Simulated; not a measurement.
# Molecular dynamics of C₅H₁₅SbSi (part 1 of 4)

The run: molecular dynamics of C₅H₁₅SbSi, SMILES C[CH2][Sb]([SiH3])[CH](C)C. Method and program: RKS revPBE/def2-SVP.

The geometry comes from this level: PBE0-D4/def2-TZVP.

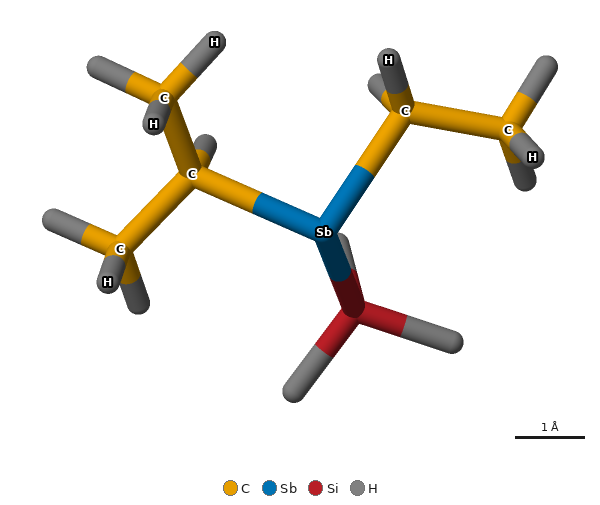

Fig. 1: The starting structure (stick view, seen at a tilt). Sticks mark near contacts. Bond lengths as drawn: C–C 1.52 Å, C–H 1.09 to 1.10 Å, C–Sb 2.18 to 2.19 Å, H–Si 1.49 Å and Sb–Si 2.57 Å.

## Input
```yaml
crystal:
  periodic: [false, false, false]
  atoms:
    - {symbol: C, position_ang: [-0.754252, -3.076698, -0.394127]}
    - {symbol: C, position_ang: [-0.549640, -1.642324, -0.847036]}
    - {symbol: Sb, position_ang: [0.957207, -0.583510, 0.317962]}
    - {symbol: Si, position_ang: [-0.534772, -0.470494, 2.405481]}
    - {symbol: C, position_ang: [0.369307, 1.413975, -0.367348]}
    - {symbol: C, position_ang: [0.730617, 1.575237, -1.833407]}
    - {symbol: C, position_ang: [1.011294, 2.484296, 0.496367]}
    - {symbol: H, position_ang: [0.176830, -3.648393, -0.432231]}
    - {symbol: H, position_ang: [-1.124734, -3.128144, 0.632936]}
    - {symbol: H, position_ang: [-1.480818, -3.593013, -1.028989]}
    - {symbol: H, position_ang: [-0.204836, -1.607765, -1.883383]}
    - {symbol: H, position_ang: [-1.476579, -1.067027, -0.788817]}
    - {symbol: H, position_ang: [-0.671781, -1.809176, 3.042902]}
    - {symbol: H, position_ang: [0.036861, 0.459168, 3.418664]}
    - {symbol: H, position_ang: [-1.899628, 0.014623, 2.046922]}
    - {symbol: H, position_ang: [-0.718325, 1.452127, -0.253307]}
    - {symbol: H, position_ang: [1.810118, 1.484642, -1.989810]}
    - {symbol: H, position_ang: [0.238346, 0.832225, -2.465556]}
    - {symbol: H, position_ang: [0.431293, 2.565238, -2.197347]}
    - {symbol: H, position_ang: [0.719187, 2.400787, 1.546165]}
    - {symbol: H, position_ang: [0.721564, 3.483603, 0.151287]}
    - {symbol: H, position_ang: [2.103441, 2.430626, 0.451377]}
basis:
  gaussian: {orbitals: def2-SVP}
hamiltonian: {xc: {name: revPBE}}
md: {timestep: 1 fs, n_steps: 50, ensemble: nvt_nose_hoover, temperature: 700, initial_velocities: maxwell_boltzmann, seed: 748}
```

Command:
```bash
dft run in.yaml --threads 4 --pin off --events-out ev --progress --plain --max-ram 66560MiB --backend cuda --devices 0, --max-vram 37GiB
```

## Output
```
Functional definition: revPBE
  name "revPBE"
  cite "Zhang & Yang, Phys. Rev. Lett. 80, 890 (1998) doi:10.1103/PhysRevLett.80.890"
  cite "Perdew, Burke & Ernzerhof, Phys. Rev. Lett. 77, 3865 (1996) doi:10.1103/PhysRevLett.77.3865"
  parameter kappa = 1.245
  parameter beta = 0.06672455060314922
  exchange = pbe_x(kappa = kappa, mu = beta*pi^2/3)
  correlation = pbe_c(beta = beta)
2172 factors; their error is unknown
mean field evaluation 1: about -19815.2439 eV, gradient 8.9e1 eV
mean field evaluation 2: about -19764.7926 eV, gradient 1.5e2 eV
mean field evaluation 4: about -19835.8086 eV, gradient 1.6e1 eV
mean field evaluation 8: about -19836.4882 eV, gradient 3.4e-1 eV
mean field evaluation 16: about -19836.3828 eV, gradient 9.1e-4 eV
mean field -19836.38279752 eV, -728.9736222255 hartree, gradient 4.8e-5 eV, S^2 0.000000; 0 other end points of the search recorded, 0 dependent functions left out
the calculation of the forces begins
reference -19836.38285412 eV, -728.9736243057 hartree; 41, 41 occupied and 148, 148 virtual orbitals, 2172 factors
md step     0: t =     0.00 fs  T =   700.0 K  F+E_penalty+E_count = -19836.38279752 eV  E_kin = 1.809640 eV  conserved = -19834.57315753 eV  (31 SCF iters)
these checks for a lower state are left out or cut short: starts, cluster_reference, orbital_swaps, neighbouring_geometries, increment
2172 factors; their error is unknown
mean field -19836.22468717 eV, -728.9678117777 hartree, gradient 8.1e-6 eV, S^2 0.000000; 0 other end points of the search recorded, 0 dependent functions left out
the calculation of the forces begins
reference -19836.22474375 eV, -728.9678138569 hartree; 41, 41 occupied and 148, 148 virtual orbitals, 2172 factors
md step     1: t =     1.00 fs  T =   642.9 K  F+E_penalty+E_count = -19836.22468717 eV  E_kin = 1.662128 eV  conserved = -19834.56256224 eV  (31 SCF iters)
[... from here on the SCF iterations and repeated set-up lines of each step are left out, up to the last step ...]
md step     2: t =     2.00 fs  T =   542.5 K  F+E_penalty+E_count = -19835.95204759 eV  E_kin = 1.402414 eV  conserved = -19834.54966616 eV  (31 SCF iters)
md step     3: t =     3.00 fs  T =   463.8 K  F+E_penalty+E_count = -19835.74929193 eV  E_kin = 1.198961 eV  conserved = -19834.55044610 eV  (32 SCF iters)
md step     4: t =     4.00 fs  T =   411.9 K  F+E_penalty+E_count = -19835.61969940 eV  E_kin = 1.064746 eV  conserved = -19834.55521534 eV  (33 SCF iters)
md step     5: t =     5.00 fs  T =   364.8 K  F+E_penalty+E_count = -19835.49714017 eV  E_kin = 0.943057 eV  conserved = -19834.55455676 eV  (32 SCF iters)
md step     6: t =     6.00 fs  T =   321.6 K  F+E_penalty+E_count = -19835.38249302 eV  E_kin = 0.831334 eV  conserved = -19834.55190563 eV  (32 SCF iters)
md step     7: t =     7.00 fs  T =   295.3 K  F+E_penalty+E_count = -19835.31256962 eV  E_kin = 0.763478 eV  conserved = -19834.55016948 eV  (32 SCF iters)
md step     8: t =     8.00 fs  T =   298.2 K  F+E_penalty+E_count = -19835.31808944 eV  E_kin = 0.770949 eV  conserved = -19834.54862547 eV  (32 SCF iters)
md step     9: t =     9.00 fs  T =   338.0 K  F+E_penalty+E_count = -19835.42219057 eV  E_kin = 0.873875 eV  conserved = -19834.55033326 eV  (32 SCF iters)
md step    10: t =    10.00 fs  T =   401.3 K  F+E_penalty+E_count = -19835.59360369 eV  E_kin = 1.037472 eV  conserved = -19834.55886582 eV  (32 SCF iters)
md step    11: t =    11.00 fs  T =   445.2 K  F+E_penalty+E_count = -19835.71176342 eV  E_kin = 1.150880 eV  conserved = -19834.56453321 eV  (32 SCF iters)
md step    12: t =    12.00 fs  T =   446.1 K  F+E_penalty+E_count = -19835.70552470 eV  E_kin = 1.153188 eV  conserved = -19834.55703558 eV  (32 SCF iters)
md step    13: t =    13.00 fs  T =   440.4 K  F+E_penalty+E_count = -19835.68148534 eV  E_kin = 1.138430 eV  conserved = -19834.54888214 eV  (33 SCF iters)
md step    14: t =    14.00 fs  T =   465.2 K  F+E_penalty+E_count = -19835.75035854 eV  E_kin = 1.202626 eV  conserved = -19834.55479866 eV  (32 SCF iters)
md step    15: t =    15.00 fs  T =   495.0 K  F+E_penalty+E_count = -19835.83407611 eV  E_kin = 1.279693 eV  conserved = -19834.56284950 eV  (32 SCF iters)
md step    16: t =    16.00 fs  T =   488.6 K  F+E_penalty+E_count = -19835.81462882 eV  E_kin = 1.263072 eV  conserved = -19834.56153442 eV  (32 SCF iters)
md step    17: t =    17.00 fs  T =   447.2 K  F+E_penalty+E_count = -19835.70034522 eV  E_kin = 1.156126 eV  conserved = -19834.55571045 eV  (33 SCF iters)
md step    18: t =    18.00 fs  T =   400.8 K  F+E_penalty+E_count = -19835.57455758 eV  E_kin = 1.036202 eV  conserved = -19834.55129985 eV  (33 SCF iters)
md step    19: t =    19.00 fs  T =   376.7 K  F+E_penalty+E_count = -19835.50852628 eV  E_kin = 0.973939 eV  conserved = -19834.54895158 eV  (35 SCF iters)
md step    20: t =    20.00 fs  T =   389.2 K  F+E_penalty+E_count = -19835.54032387 eV  E_kin = 1.006262 eV  conserved = -19834.54991867 eV  (33 SCF iters)
md step    21: t =    21.00 fs  T =   429.1 K  F+E_penalty+E_count = -19835.64947256 eV  E_kin = 1.109306 eV  conserved = -19834.55771381 eV  (33 SCF iters)
md step    22: t =    22.00 fs  T =   454.1 K  F+E_penalty+E_count = -19835.72006588 eV  E_kin = 1.173900 eV  conserved = -19834.56563058 eV  (33 SCF iters)
md step    23: t =    23.00 fs  T =   427.6 K  F+E_penalty+E_count = -19835.64513409 eV  E_kin = 1.105538 eV  conserved = -19834.56105926 eV  (32 SCF iters)
md step    24: t =    24.00 fs  T =   373.0 K  F+E_penalty+E_count = -19835.49139661 eV  E_kin = 0.964187 eV  conserved = -19834.55057105 eV  (32 SCF iters)
md step    25: t =    25.00 fs  T =   339.1 K  F+E_penalty+E_count = -19835.40283101 eV  E_kin = 0.876688 eV  conserved = -19834.55128315 eV  (33 SCF iters)
md step    26: t =    26.00 fs  T =   327.3 K  F+E_penalty+E_count = -19835.37608440 eV  E_kin = 0.846070 eV  conserved = -19834.55691019 eV  (33 SCF iters)
md step    27: t =    27.00 fs  T =   311.8 K  F+E_penalty+E_count = -19835.33270397 eV  E_kin = 0.806183 eV  conserved = -19834.55519286 eV  (33 SCF iters)
md step    28: t =    28.00 fs  T =   296.3 K  F+E_penalty+E_count = -19835.28620761 eV  E_kin = 0.766046 eV  conserved = -19834.55061501 eV  (33 SCF iters)
md step    29: t =    29.00 fs  T =   301.7 K  F+E_penalty+E_count = -19835.29755286 eV  E_kin = 0.780058 eV  conserved = -19834.54979284 eV  (32 SCF iters)
md step    30: t =    30.00 fs  T =   335.2 K  F+E_penalty+E_count = -19835.38353763 eV  E_kin = 0.866676 eV  conserved = -19834.55122183 eV  (33 SCF iters)
md step    31: t =    31.00 fs  T =   391.6 K  F+E_penalty+E_count = -19835.52801308 eV  E_kin = 1.012359 eV  conserved = -19834.55247151 eV  (33 SCF iters)
md step    32: t =    32.00 fs  T =   460.3 K  F+E_penalty+E_count = -19835.70739729 eV  E_kin = 1.190084 eV  conserved = -19834.55711319 eV  (33 SCF iters)
md step    33: t =    33.00 fs  T =   514.3 K  F+E_penalty+E_count = -19835.84981958 eV  E_kin = 1.329656 eV  conserved = -19834.56346917 eV  (33 SCF iters)
md step    34: t =    34.00 fs  T =   524.7 K  F+E_penalty+E_count = -19835.87032578 eV  E_kin = 1.356568 eV  conserved = -19834.56088116 eV  (33 SCF iters)
md step    35: t =    35.00 fs  T =   505.6 K  F+E_penalty+E_count = -19835.80832044 eV  E_kin = 1.307057 eV  conserved = -19834.55224950 eV  (33 SCF iters)
md step    36: t =    36.00 fs  T =   495.5 K  F+E_penalty+E_count = -19835.77943018 eV  E_kin = 1.281003 eV  conserved = -19834.55324470 eV  (33 SCF iters)
md step    37: t =    37.00 fs  T =   492.1 K  F+E_penalty+E_count = -19835.77333984 eV  E_kin = 1.272279 eV  conserved = -19834.55974224 eV  (32 SCF iters)
md step    38: t =    38.00 fs  T =   465.3 K  F+E_penalty+E_count = -19835.69968677 eV  E_kin = 1.202888 eV  conserved = -19834.55930770 eV  (33 SCF iters)
md step    39: t =    39.00 fs  T =   412.1 K  F+E_penalty+E_count = -19835.55412411 eV  E_kin = 1.065415 eV  conserved = -19834.55480927 eV  (33 SCF iters)
md step    40: t =    40.00 fs  T =   353.3 K  F+E_penalty+E_count = -19835.39632647 eV  E_kin = 0.913344 eV  conserved = -19834.55230286 eV  (33 SCF iters)
md step    41: t =    41.00 fs  T =   305.4 K  F+E_penalty+E_count = -19835.26837780 eV  E_kin = 0.789644 eV  conserved = -19834.55091580 eV  (34 SCF iters)
md step    42: t =    42.00 fs  T =   280.4 K  F+E_penalty+E_count = -19835.19881555 eV  E_kin = 0.724960 eV  conserved = -19834.54867223 eV  (33 SCF iters)
md step    43: t =    43.00 fs  T =   289.5 K  F+E_penalty+E_count = -19835.22093586 eV  E_kin = 0.748499 eV  conserved = -19834.54990965 eV  (33 SCF iters)
md step    44: t =    44.00 fs  T =   324.1 K  F+E_penalty+E_count = -19835.31433809 eV  E_kin = 0.837961 eV  conserved = -19834.55680873 eV  (33 SCF iters)
md step    45: t =    45.00 fs  T =   352.8 K  F+E_penalty+E_count = -19835.38735213 eV  E_kin = 0.912015 eV  conserved = -19834.55913174 eV  (33 SCF iters)
md step    46: t =    46.00 fs  T =   365.9 K  F+E_penalty+E_count = -19835.41226590 eV  E_kin = 0.946023 eV  conserved = -19834.55370574 eV  (32 SCF iters)
md step    47: t =    47.00 fs  T =   384.0 K  F+E_penalty+E_count = -19835.45594134 eV  E_kin = 0.992659 eV  conserved = -19834.55467135 eV  (32 SCF iters)
md step    48: t =    48.00 fs  T =   402.0 K  F+E_penalty+E_count = -19835.50365955 eV  E_kin = 1.039191 eV  conserved = -19834.56006815 eV  (33 SCF iters)
md step    49: t =    49.00 fs  T =   395.7 K  F+E_penalty+E_count = -19835.48064356 eV  E_kin = 1.022898 eV  conserved = -19834.55771218 eV  (33 SCF iters)
these checks for a lower state are left out or cut short: starts, cluster_reference, orbital_swaps, neighbouring_geometries, increment
2172 factors; their error is unknown
mean field evaluation 416: about -19835.4092 eV, gradient 3.6e-1 eV
mean field -19835.40949011 eV, -728.9378538381 hartree, gradient 9.8e-6 eV, S^2 0.000000; 0 other end points of the search recorded, 0 dependent functions left out
the calculation of the forces begins
reference -19835.40954774 eV, -728.9378559559 hartree; 41, 41 occupied and 148, 148 virtual orbitals, 2172 factors
2172 factors; their error is unknown
mean field -19835.40949011 eV, -728.9378538381 hartree, gradient 2.2e-5 eV, S^2 0.000000; 1 other end points of the search recorded, 0 dependent functions left out
the calculation of the forces begins
reference -19835.40954774 eV, -728.9378559559 hartree; 41, 41 occupied and 148, 148 virtual orbitals, 2172 factors
md step    50: t =    50.00 fs  T =   371.9 K  F+E_penalty+E_count = -19835.40949011 eV  E_kin = 0.961554 eV  conserved = -19834.55219592 eV  (34 SCF iters)
```

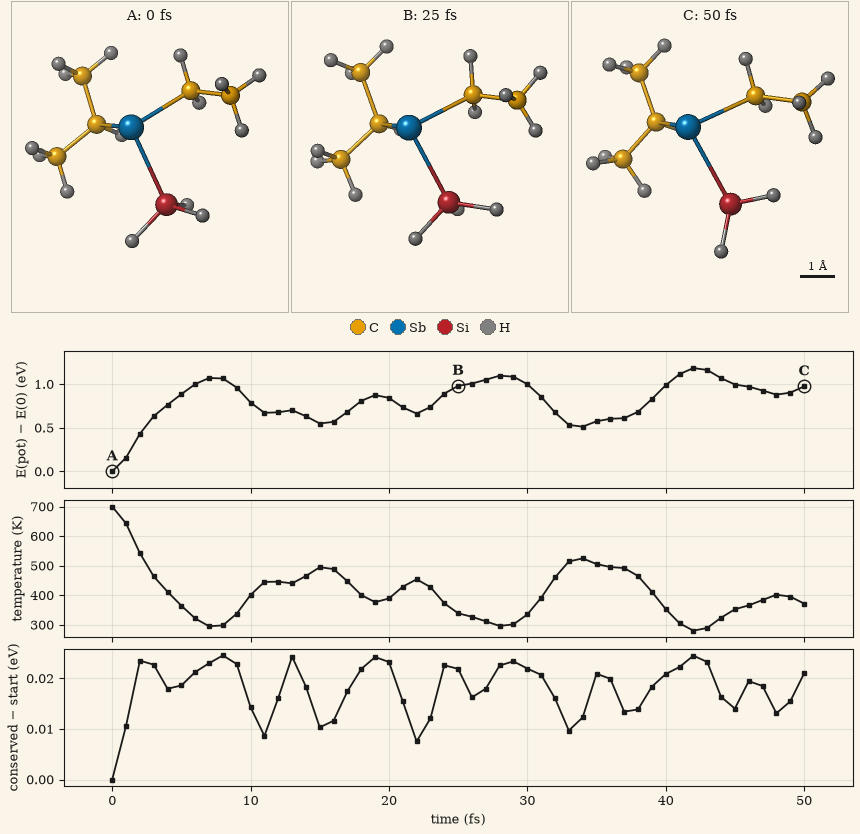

Fig. 2: Frames of the molecular dynamics (ball-and-stick, seen at a tilt) above the curves, on which the letters mark them. The trajectory kept here has 51 frames over 50 fs. The temperature starts at 700 K, ranges from 280 to 700 K and averages 385 K over the second half. The potential energy ends 0.973 eV above its first value. The conserved quantity stays within 0.025 eV. After an unweighted best fit of the last frame on the first, the root-mean-square displacement is 0.41 Å, and H14 has moved furthest (0.95 Å).

```
Total energy: -19835.40954774 eV, -728.9378559559 hartree
Atom 0 at    -1.201498    -3.081417    -0.296918 Å, force     0.251880     0.564500     1.851332 eV/Å
Atom 1 at    -0.721753    -1.655149    -0.739122 Å, force    -0.513746    -0.557449    -0.605645 eV/Å
Atom 2 at     1.086841    -0.563037     0.320422 Å, force    -0.987855    -0.623361     0.087548 eV/Å
Atom 3 at    -0.576170    -0.597940     2.397480 Å, force    -0.218606     2.442415    -0.390065 eV/Å
Atom 4 at     0.369310     1.414906    -0.449385 Å, force    -1.163137    -0.153976    -1.283162 eV/Å
Atom 5 at     0.778104     1.646905    -1.952519 Å, force     0.639420    -0.564014    -0.197512 eV/Å
Atom 6 at     0.673536     2.542973     0.488349 Å, force     0.578450     1.708257     1.281935 eV/Å
Atom 7 at    -0.357015    -3.768256     0.054525 Å, force    -0.812543     0.322717    -0.729772 eV/Å
Atom 8 at    -1.869790    -2.944561     0.632549 Å, force     0.727902    -0.270609    -0.884110 eV/Å
Atom 9 at    -1.894047    -3.516182    -1.053193 Å, force     0.478516    -0.218590    -0.094499 eV/Å
Atom 10 at    -0.290681    -1.713131    -1.785733 Å, force    -0.447518     0.146755     0.522359 eV/Å
Atom 11 at    -1.718576    -1.089234    -0.759606 Å, force     1.333260     0.285153    -0.095088 eV/Å
Atom 12 at    -1.046068    -1.922020     2.348446 Å, force    -0.797430    -1.938683    -0.035514 eV/Å
Atom 13 at    -0.332395    -0.372450     3.861606 Å, force     0.419206     0.242617     0.054647 eV/Å
Atom 14 at    -1.763402     0.382644     2.008675 Å, force     0.710483    -0.672811     0.249544 eV/Å
Atom 15 at    -0.754835     1.251109    -0.319272 Å, force     0.844463     0.087675    -0.663487 eV/Å
Atom 16 at     1.900682     1.782462    -2.021532 Å, force    -0.526398     0.140945     0.176920 eV/Å
Atom 17 at     0.628644     0.708340    -2.601400 Å, force    -0.338828     1.096261     0.533386 eV/Å
Atom 18 at     0.325267     2.585582    -2.439252 Å, force     0.158191    -1.052428     0.540770 eV/Å
Atom 19 at     0.042876     2.310884     1.403407 Å, force     0.764943     0.635018    -0.228241 eV/Å
Atom 20 at     0.340625     3.582922     0.101543 Å, force     0.166636    -1.153621     0.249770 eV/Å
Atom 21 at     1.782960     2.714099     0.794019 Å, force    -1.267288    -0.466771    -0.341116 eV/Å
Dipole moment:     0.051439     0.070284    -0.215375 e Å
```

## Trajectory as extended XYZ (Å, eV, eV/Å), 36 of the 51 frames kept, from step=0 to step=50
```
22
Properties=species:S:1:pos:R:3:forces:R:3 step=0 time_fs=0.0 energy=-19836.38280 temperature=700.0
C    -0.7543   -3.0767   -0.3941    0.0013   0.1326  -0.0796
C    -0.5496   -1.6423   -0.8470   -0.0609  -0.2127   0.0944
Sb    0.9572   -0.5835    0.3180    0.8709  -0.3342   0.2799
Si   -0.5348   -0.4705    2.4055    0.0006  -0.0086   0.0213
C     0.3693    1.4140   -0.3673    0.0878   0.1733  -0.0680
C     0.7306    1.5752   -1.8334   -0.0554  -0.0369   0.0504
C     1.0113    2.4843    0.4964   -0.0625  -0.0477  -0.0021
H     0.1768   -3.6484   -0.4322    0.4673  -0.3441  -0.0164
H    -1.1247   -3.1281    0.6329   -0.2062  -0.0790   0.5159
H    -1.4808   -3.5930   -1.0290   -0.3842  -0.3042  -0.3233
H    -0.2048   -1.6078   -1.8834    0.1729   0.0324  -0.5589
H    -1.4766   -1.0670   -0.7888   -0.4987   0.2976  -0.0136
H    -0.6718   -1.8092    3.0429   -0.0358  -0.2999   0.1721
H     0.0369    0.4592    3.4187    0.1214   0.2029   0.2521
H    -1.8996    0.0146    2.0469   -0.3292   0.1094  -0.0452
H    -0.7183    1.4521   -0.2533   -0.5651   0.0367   0.0506
H     1.8101    1.4846   -1.9898    0.5523  -0.0303  -0.1311
H     0.2383    0.8322   -2.4656   -0.2386  -0.3427  -0.3722
H     0.4313    2.5652   -2.1973   -0.1440   0.4968  -0.2231
H     0.7192    2.4008    1.5462   -0.1301   0.0107   0.5390
H     0.7216    3.4836    0.1513   -0.1309   0.5310  -0.1452
H     2.1034    2.4306    0.4514    0.5673   0.0169   0.0030
```

Run time: the run behind this (22 atoms in its input) took 2.3 min (wall time) on one NVIDIA H100 GPU, with 4 threads of AMD EPYC 7R13. The host and GPU were shared, and the program was a development build.
